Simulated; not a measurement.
C2H3BO: single-point calculation

- system: C2H3BO
- method: RKS B3LYP-D4/def2-TZVPP

The geometry is a minimum found at another level. The geometry comes from this level: PBE0-D4/def2-TZVP.

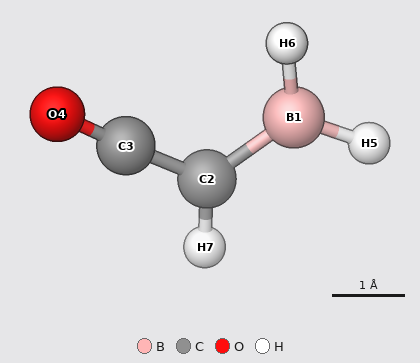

The structure (ball-and-stick view, seen at a tilt; atoms are numbered from 1 in the order of the input). Bond lengths as drawn: B–C 1.51 Å, B–H 1.19 to 1.20 Å, C–C 1.33 Å, C–H 1.08 Å and C–O 1.15 Å.

The input
```yaml
crystal:
  periodic: [false, false, false]
  atoms:
    - {symbol: B, position_ang: [-0.658185, 0.833472, -0.189687]}
    - {symbol: C, position_ang: [0.499584, -0.117813, -0.331306]}
    - {symbol: C, position_ang: [0.546710, -1.111410, 0.544403]}
    - {symbol: O, position_ang: [0.549265, -1.954901, 1.320755]}
    - {symbol: H, position_ang: [-0.759852, 1.750952, -0.947269]}
    - {symbol: H, position_ang: [-1.465685, 0.666295, 0.676134]}
    - {symbol: H, position_ang: [1.288163, -0.066595, -1.073031]}
basis:
  gaussian: {orbitals: def2-TZVPP}
hamiltonian: {xc: {name: B3LYP}, dispersion: d4}
```

Hardware: 2 threads of Arm Neoverse V2, 95 GiB of memory available, shared host.

Launched with:
```bash
dft run in.yaml --threads 2 --pin off --events-out ev --progress --plain --max-ram 4352MiB
```

Output
```
Functional definition: B3LYP
  name "B3LYP"
  cite "Stephens, Devlin, Chabalowski & Frisch, J. Phys. Chem. 98, 11623 (1994) doi:10.1021/j100096a001"
  cite "Becke, Phys. Rev. A 38, 3098 (1988) doi:10.1103/PhysRevA.38.3098"
  cite "Lee, Yang & Parr, Phys. Rev. B 37, 785 (1988) doi:10.1103/PhysRevB.37.785"
  cite "Vosko, Wilk & Nusair, Can. J. Phys. 58, 1200 (1980) doi:10.1139/p80-159"
  parameter a0 = 0.2
  parameter ax = 0.72
  parameter ac = 0.81
  exchange = (1 - a0 - ax)*slater_x + ax*b88_x + a0*exact_x
  correlation = (1 - ac)*vwn_rpa_c + ac*lyp_c
857 factors; their error is unknown
mean field evaluation 1: about -4841.2989 eV, gradient 5.4e1 eV
mean field evaluation 2: about -4838.0177 eV, gradient 6.3e1 eV
mean field evaluation 4: about -4847.4167 eV, gradient 4.6e0 eV
mean field evaluation 8: about -4847.4602 eV, gradient 1.3e-1 eV
mean field evaluation 16: about -4847.4650 eV, gradient 3.2e-5 eV
mean field -4847.46496908 eV, -178.1410518840 hartree, gradient 3.2e-5 eV, S^2 0.000000; 0 other end points of the search recorded, 0 dependent functions left out
reference -4847.46519640 eV, -178.1410602376 hartree; 14, 14 occupied and 152, 152 virtual orbitals, 857 factors
Total energy: -4847.62664326 eV, -178.1469933005 hartree
```

Key numbers

- outcome: converged
- total energy: −4847.6266 eV
- mean-field energy: −4847.4652 eV
- dispersion energy: −0.1614 eV
- SCF solution under orbital rotations: stable
- wall time: 2 s (CPU time 3.7 s)
- peak memory: 0.26 GiB
